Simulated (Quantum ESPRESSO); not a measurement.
# How the atoms sit in Pb

Pb (space group Fm3̄m, No. 225), a = 5.044 Å. The picture shows the structure after relaxing cell and atoms with PBE in Quantum ESPRESSO.

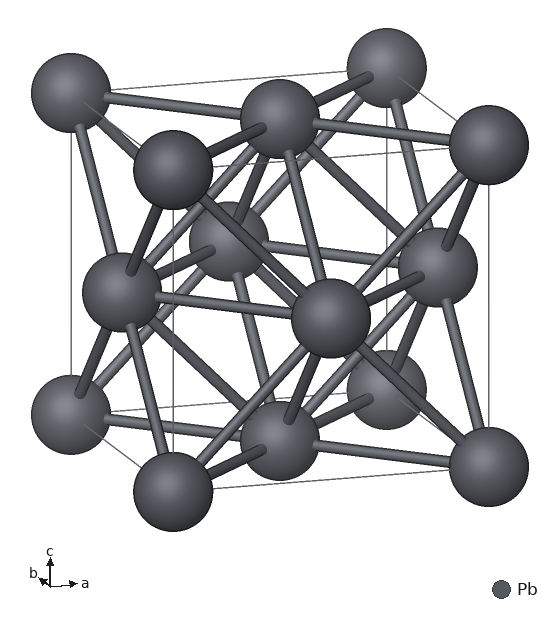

An atom on a face belongs half to this cell, one on an edge a quarter and one at a corner an eighth, since the neighbouring cells share it. That gives:

| element | place | drawn | share of each | atoms |
| --- | --- | --- | --- | --- |
| Pb | at a corner | 8 | 1/8 | 1 |
| Pb | on a face | 6 | 1/2 | 3 |

So the cell holds 4 Pb.

Its volume is 128.34 Å³ and the atoms in it weigh 828.80 u, so the density is 828.80 × 1.6605 / 128.34 = 10.72 g/cm³.

Measured cost: 11 s on 8 MPI ranks of AMD EPYC 7B13 (Zen 3), shared host (Quantum ESPRESSO's pw.x, cell relaxation, PBE, Pb, 1 atom, k-mesh 12×12×12, cutoff 612.3 eV).

[This study's Quantum ESPRESSO runs used version 7.5.]
